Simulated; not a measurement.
# Single-point calculation of CuO

- system: CuO (4 atoms in the cell)
- method: DFT r2SCAN+U, scalar-relativistic, plane waves, PAW, Ueff = 4 eV on Cu d, spin-polarised

The structure derives from a Materials Project entry. It belongs to a series of runs on one base structure; here: band edges sought over the zone. Figures and captions count atoms from 1; the log counts them from 0 in places.

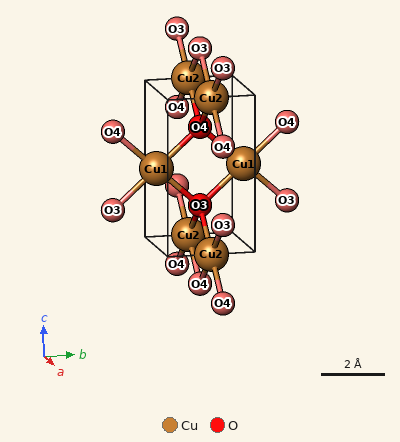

**Figure 1.** The input geometry (ball-and-stick view of the cell of the calculation, seen slightly off an axis; neighbours outside the cell are drawn fainter; atoms are numbered from 1 in the order of the input). An atom can appear more than once, as a periodic image. Near neighbours in the periodic cell (some may lie outside the picture): Cu has 4 O at 1.94 Å; O has 4 Cu at 1.94 Å.

## Results in brief

```json
{"quantity": "outcome", "value": "converged"}
{"quantity": "space group (tolerance 0.01 Å)", "value": "Cccm (66)"}
{"quantity": "electrons treated", "value": "50"}
{"quantity": "free energy", "value": "−14396.0509 eV"}
{"quantity": "Fermi energy", "value": "10.980 eV"}
{"quantity": "gap on the k-point mesh", "value": "0.34 eV"}
{"quantity": "gap on the band path", "value": "0.34 eV"}
{"quantity": "net moment of the cell", "value": "2.00 μB"}
{"quantity": "integrated absolute moment", "value": "2.13 μB"}
{"quantity": "pressure", "value": "0.02 GPa"}
{"quantity": "largest force (length of the vector)", "value": "0.001 eV/Å"}
{"quantity": "hardware", "value": "1 thread of Intel Xeon (Granite Rapids), 96 GiB of memory available, shared host"}
{"quantity": "wall time", "value": "61 s"}
{"quantity": "peak memory", "value": "1.4 GiB"}
```

## Notes

The electronic state found may not be the lowest one. The program warns: the state was not tested for a lower one.

## The input
```yaml
crystal:
  lattice:
    - [2.0556586639, -2.0333135405, 0.0427220729]
    - [2.0556586639, 2.0333135405, 0.0427220729]
    - [-0.1143444201, 0.0, 5.184505704]
  atoms:
    - { symbol: Cu, position: [0.5, 0.0, 0.5], spin: 0.75 }
    - { symbol: Cu, position: [0.0, 0.5, 0.0], spin: 0.75 }
    - { symbol: O, position: [0.5003744059, 0.4996255941, 0.25], spin: 0.35 }
    - { symbol: O, position: [0.4996255941, 0.5003744059, 0.75], spin: 0.35 }
basis:
  ecutwfc: 500
kpoints:
  mp_grid: { grid: [12, 12, 8] }
  band_path: { path: [VBM, CBM], npoints: 2 }
hamiltonian:
  xc: r2scan
  hubbard: { sites: [{ species: Cu, l: d, u_eff: 4.0 }] }
scf:
  occupations: { method: gaussian, width: 0.02 }
output:
  forces: true
  stress: true
  eigenvalues: true
  populations: true
magnetization:
  spin_polarized: true
checkpoint:
  read: start.run
  write: ck
  compress: false
  write_wavefunctions: false
  write_every: 100000
```

Run as:
```bash
dft run input.yaml --threads 1 --pin off --max-ram 2560MiB --backend cpu --events-out ev --progress --plain --runs-dir out
```

## What the program printed
```
Cu: projections on atomic orbitals take those of the free atom [Ne] 3s2 3p6 3d10 4s1, of charge +0.00 (hamiltonian.pseudopotentials.projection_atoms); the dataset's partial waves leave at most 2.0e-6 of an orbital's norm unspanned inside its sphere
O: projections on atomic orbitals take those of the free atom [He] 2s2 2p4, of charge +0.00 (hamiltonian.pseudopotentials.projection_atoms); the dataset's partial waves leave at most 1.9e-8 of an orbital's norm unspanned inside its sphere
Engine: dft, x86_64-unknown-linux-gnu
Pseudopotentials: kind: paw
Pseudopotential: Cu, paw, valence charge 19, recommended cutoff 500 eV (meta_gga), Cu.paw
Pseudopotential: O, paw, valence charge 6, recommended cutoff 500 eV (meta_gga), O.paw
Functional definition: r2SCAN
  parameter k0 = 0.174
  parameter k1 = 0.065
  parameter a1 = 4.9479
  exchange = r2scan_x(k0 = k0, k1 = k1, a1 = a1)
  correlation = r2scan_c
Crystal: 4 atoms, lattice volume = 43.360 Å³
Basis set: ecut = 500 eV, 1097 PW (Γ), exchange–correlation on 96×96×160 points (64 copies of the dense FFT grid, shifted against one another)
Bands: 32, of which v1, the nominal top of the filled ones, is band 25 counted from 1 (24 counted from 0)
Symmetry: 4 space group operations
Space group: C2/c (ITA 15), of the structure as read, at distance tolerance 3.5e-5 Å
Magnetic group: BNS 15.85 (UNI 92), of the structure as read, at distance tolerance 3.5e-5 Å
k-points: 320 of 1152
Non-local potential: Cu, projectors of the file, l = 0: 3, l = 1: 2, l = 2: 3, l = 3: 1
Non-local potential: O, projectors of the file, l = 0: 2, l = 1: 2, l = 2: 1
PAW form: soft (Blöchl's): semilocal exchange-correlation on the pseudo side does not see the compensation charge
PAW frozen core: Cu, regenerated for the run's functional (the file was generated under x = pbe(κ = 0.804, μ = 0.2195149727645171), c = pbe(β = 0.06672455060314922))
PAW frozen core: O, regenerated for the run's functional (the file was generated under x = pbe(κ = 0.804, μ = 0.2195149727645171), c = pbe(β = 0.06672455060314922))
PAW one-centre angular grid: Cu, 590 points (default); XC on 160 Gauss nodes
PAW one-centre angular grid: O, 302 points (default); XC on 160 Gauss nodes
Initial density: read from a saved state, or passed on in memory by an earlier SCF of this step, an earlier step, the calling program or the single point that the run made first
Stability of the state it starts from, as read at its close in the collinear treatment: not read, because the mixer in use, unlike msr1, does not test its closes by its own steps (another_mixer); its run was given moments
Starting moments: Σ|m| = 2.2 μB on 4 of 4 sites; this step starts from the density that it was given
Initial wavefunctions: pseudopotential atomic-orbital guess
Functional: x = r2scan, c = r2scan; τ floored in thin density (d = 2e-4 eV/Å³)
iter 1 solved again at ethr=5.73e-8 eV; its pass at ethr=3.10e-3 eV (dr2=2.87e-5 eV) is discarded
SCF iter   1: F=—  HF=-14396.050850 eV  |F-HF|=—  |Δ(HF+E_count)|=         —  Δρ=3.83e-7 (↑3.37e-7 ↓3.83e-7)  dr2=4.40e-11  dr2_τ=2.28e-12  dr2_m=3.43e-11  M=2.000 μB ∫|m|=2.161 μB  β_m=1.20  ethr=5.73e-8  ⟨swp⟩=3.0  Hψ=130116  notcnv=0
eigensolver tolerance schedule: the retry pair's looser diagonalisation over-reported the residual by 651970.43 of it (diagonalisation noise at an unbounded share of the residual, at the tolerance the schedule requests for it); recorded, not acted on — ethr = c·dr2/N_el stays at c = 1.0e-1
preconditioner: auto → none  [insulator: Δε(μ)=0.338 eV  Ē_g=15.156 eV  σ=0.020 eV  W_gap=1.00  n_scr=16 (ndim 8)  ℏωp=32.9 eV  f_vac=0.056  D(μ)=0.00/eV (n_scr^D=0)  ε∞_Penn≈5.7]
SCF iter   2: F=-14396.050850 eV  HF=-14396.050850 eV  |F-HF|=1.64e-11  |Δ(HF+E_count)|=   1.95e-8  Δρ=3.61e-7 (↑3.49e-7 ↓3.61e-7)  dr2=2.25e-11  dr2_τ=2.64e-12  dr2_m=4.21e-11  M=2.000 μB ∫|m|=2.161 μB  ethr=1.00e-12  ⟨swp⟩=4.5  Hψ=66683  notcnv=0
SCF 1 converged in 2 iterations: F = -14396.050850 eV  dr2 = 2.25e-11
  greatest PAW one-centre occupation: 1.000 electrons in one spin orbital (limit 2), on the Cu atom at site 1 (counted from 0), in its partial waves of l = 0
this state was not tested for a lower state beside it, because the mixer in use, unlike msr1, does not test its closes by its own steps (another_mixer; see scf.mixing.algorithm and scf.lower_state_search)
NSCF: frozen V_eff on 68 k-points
NSCF: frozen V_eff on 68 k-points
NSCF: frozen V_eff on 68 k-points
NSCF: frozen V_eff on 68 k-points
NSCF: frozen V_eff on 64 k-points
NSCF: frozen V_eff on 26 k-points
NSCF: frozen V_eff on 19 k-points
NSCF: frozen V_eff on 7 k-points
NSCF: frozen V_eff on 5 k-points
NSCF: frozen V_eff on 3 k-points
SCF converged after 2 iterations
Magnetization: 2.0000 μB (26.0000 up, 24.0000 down)
Absolute magnetization: 2.1349 μB (∫|ρ↑−ρ↓|, with the PAW one-centre terms)
Spin contamination: 0.0064 ħ² per cell (⟨S²⟩ above its minimum at these occupations)
Per-site moments (μB) at R_I (Å): [(0.6861086326056705, 0.8010309670162706), (0.686108632605671, 0.8010309670162705), (0.3148837706343303, 0.8010309670162705), (0.31488377063433015, 0.8010309670162705)]
Free energy (F): -14396.050850 eV
Harris-Foulkes:  -14396.050850 eV  (|F-HF|=1.64e-11)
Internal energy: -14396.050850 eV  (E = F + TS)
E sigma→0 (E₀):  -14396.050850 eV
Fermi energy:    10.980324 eV
--- Per-component energies (eV) ---
  E_band       = -1021.372917
  E_kinetic    = 943.143957
  E_local      = -10067.520658  (includes V_loc(G=0)·N_el)
  E_nonlocal   = 878.485153
  E_hartree    = 4359.270826
  E_xc         = -311.931148
  E_vxc        = -455.830180  (∫ρ·V_xc dr)
  E_hubbard    = 1.252389  (on-site DFT+U / exact-exchange correction)
  E_vhub       = -34.676063  (the Hubbard potential's part of the band-sum identity)
  E_paw        = -3665.476915  (= ΣΔE_a)
  E_vpaw       = -1033.910802  (= ΣTr[D̂ρ^β])
  E_aug_tail   = 0.002325  (compensation charges beyond the density's cutoff)
  E_vtau       = 30.391884  (kinetic-family band-sum trace: ∫τ·v_τ [+ j·A + Jᵃ·Aᵃ] dr)
  E_ewald      = -6532.610680
  E_core_change = -0.666098  (= ΣΔE_core)
  E_smearing   = -0.000000  (= −TS)
  E_closure    = 0.000000  (closes the sum)
  Σ components = -14396.050850   (vs F -14396.050850, Δ=0.00e0)
--- Forces (eV/Å), atoms counted from 1 ---
  atom   1  Cu     0.00000000     0.00000000     0.00000000
  atom   2  Cu     0.00000000     0.00000000     0.00000000
  atom   3  O      0.00000000    -0.00058138    -0.00000000
  atom   4  O     -0.00000000     0.00058138     0.00000000
  max |Σ_I F_I| component: 5.05e-29 eV/Å
--- Stress (GPa, compression-positive) ---
        0.001587       0.000000       0.013764
        0.000000       0.014531       0.000000
        0.013856       0.000000       0.031056
  P = ⅓ Tr σ = 0.0157 GPa (0.157 kbar)
--- Band table (eV; the first three rows and the last of 640) ---
  k-point 0 ↑: bands = ["-106.7612", "-106.7607", "-62.9220", "-62.9220", "-62.9165", "-62.9111", "-61.8043", "-61.8042", "-10.0481", "-8.7391", "1.8721", "3.0187", "3.0374", "4.7880", "4.9759", "5.2039", "5.6044", "5.6124", "5.7698", "5.8464", "6.8809", "7.4425", "7.4473", "8.1540", "10.3051", "10.3303", "12.3906", "17.6010", "18.5861", "25.0634", "26.3289", "26.3394"]
  k-point 1 ↑: bands = ["-106.7611", "-106.7607", "-62.9220", "-62.9220", "-62.9163", "-62.9113", "-61.8043", "-61.8042", "-10.0061", "-8.7993", "2.0086", "3.0266", "3.0441", "4.7554", "4.9856", "5.1746", "5.5374", "5.5439", "5.7727", "5.8435", "6.8662", "7.5646", "7.5710", "7.9470", "10.2305", "10.2549", "12.6228", "17.0002", "19.3020", "25.1125", "26.3523", "26.4201"]
  k-point 2 ↑: bands = ["-106.7610", "-106.7607", "-62.9220", "-62.9220", "-62.9157", "-62.9119", "-61.8043", "-61.8042", "-9.8838", "-8.9650", "2.3954", "3.0466", "3.0603", "4.5965", "5.0110", "5.1190", "5.3957", "5.3993", "5.7810", "5.8351", "6.8335", "7.5010", "7.8619", "7.8709", "10.0282", "10.0500", "13.1850", "16.1705", "20.4619", "25.2619", "25.5390", "26.6507"]
  k-point 319 ↓: bands = ["-105.4614", "-105.4614", "-61.3826", "-61.3826", "-61.2829", "-61.2829", "-61.2639", "-61.2639", "-7.8911", "-7.8911", "4.3030", "4.3030", "4.4995", "4.4995", "5.8307", "5.8307", "6.1560", "6.1560", "6.2324", "6.2324", "8.0850", "8.0850", "8.3365", "8.3365", "12.1227", "12.1227", "15.2306", "15.2306", "22.6519", "22.6519", "23.1930", "23.1930"]
Occupation matrices written to [file]
--- Löwdin populations: 4 sites ---
  site symbol       q [e]    m [muB]
     0     Cu     17.8702     0.5994
     1     Cu     17.8702     0.5994
     2      O      7.0083     0.3967
     3      O      7.0083     0.3967
  spilling = 0.004858 (of n_electrons = 50.000000)
```

## File populations.tsv
```
# site	symbol	l	j	q_up	q_dn
# orbitals = lowdin
# n_electrons = 50.000000
# spilling = 0.004858
# projection_atom_Cu: [Ne] 3s2 3p6 3d10 4s1
# projection_atom_O: [He] 2s2 2p4
0	Cu	0_3S	-	0.998616	0.998584
0	Cu	0_4S	-	0.273591	0.296487
0	Cu	1_3P	-	2.999201	2.999111
0	Cu	2_3D	-	4.963405	4.341249
1	Cu	0_3S	-	0.998616	0.998584
1	Cu	0_4S	-	0.273591	0.296487
1	Cu	1_3P	-	2.999201	2.999111
1	Cu	2_3D	-	4.963405	4.341249
2	O	0_2S	-	0.932993	0.896281
2	O	1_2P	-	2.769494	2.409545
3	O	0_2S	-	0.932993	0.896281
3	O	1_2P	-	2.769494	2.409545
```

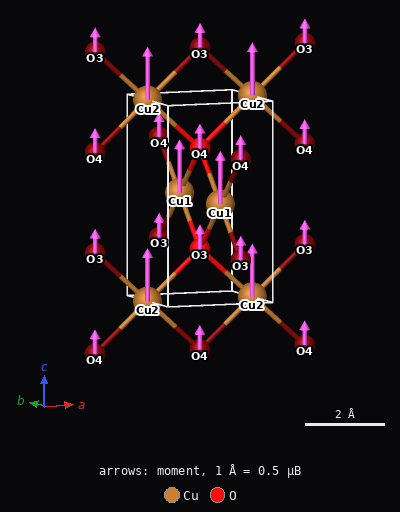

**Figure 2.** Magnetic moments of the sites as pink arrows (ball-and-stick view of the cell of the calculation, seen slightly off an axis; neighbours outside the cell are drawn fainter; atoms are numbered from 1 in the order of the input); small moments hardly show. The run is collinear, so the axis drawn is arbitrary. Site moments: Cu1, Cu2 (0.69 μB); O3, O4 (0.31 μB). They are counted near the atoms and needn't add up to the moment of the cell.

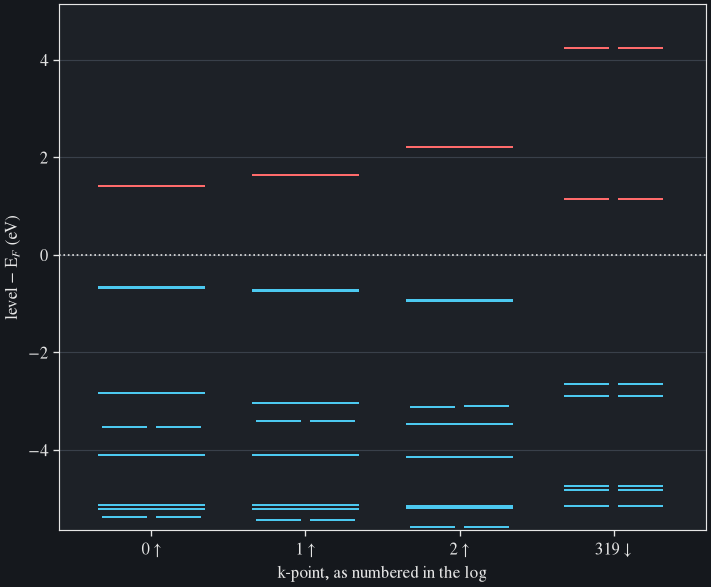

**Figure 3.** Kohn–Sham levels near the Fermi level (dotted) at the few k-points that the log prints; levels within 0.02 eV of each other stand side by side. Among these points the highest filled and lowest empty levels are 1.79 eV apart; the gap on the full mesh, 0.34 eV, has an edge at a point that isn't printed.
